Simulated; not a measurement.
# Sn on the Si site in SiO₂: how the atoms around it move

Sn on the Si site in SiO₂, a crystal with space group P3₁21: charge state +1, in a supercell of 72 atoms whose total spin moment was set to 1 μB. The atoms were relaxed with r²SCAN.

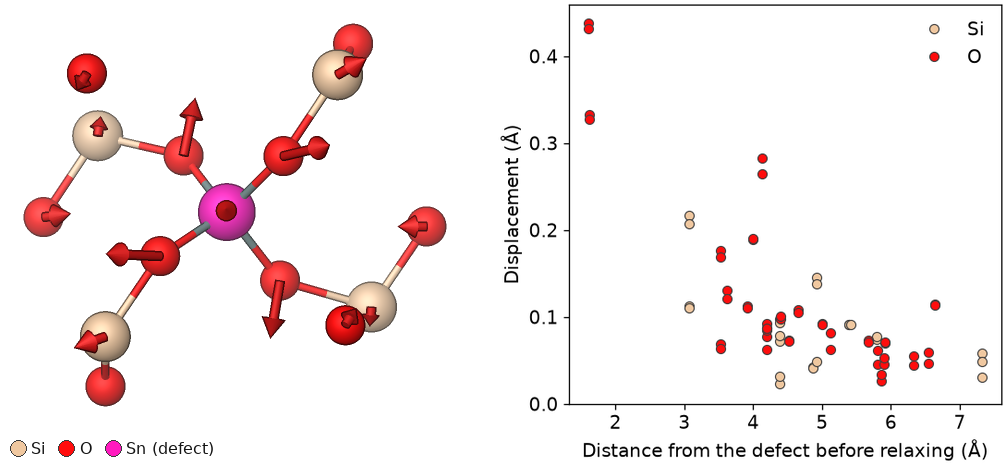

Left: the surroundings of the defect before relaxing, with arrows 3 times as long as the displacements. Right: how far each other atom moves.

The nearest neighbours of the Sn atom are four O. Their distance from it grows from 1.61 to 1.92 Å on average. Sn itself leaves the site's centre by 0.15 Å. The largest displacement of another atom is 0.44 Å; beyond 4.9 Å, half the shortest distance between a defect and its periodic image, no atom moves by more than 0.14 Å.

Cost of the run (relaxation of atoms, r2SCAN, spin-polarised, Si23SnO48, 72 atoms, charge +1, k-mesh 1×1×1, cutoff 500 eV): 11 min of wall time on 4 threads of Arm Neoverse V1, shared host.
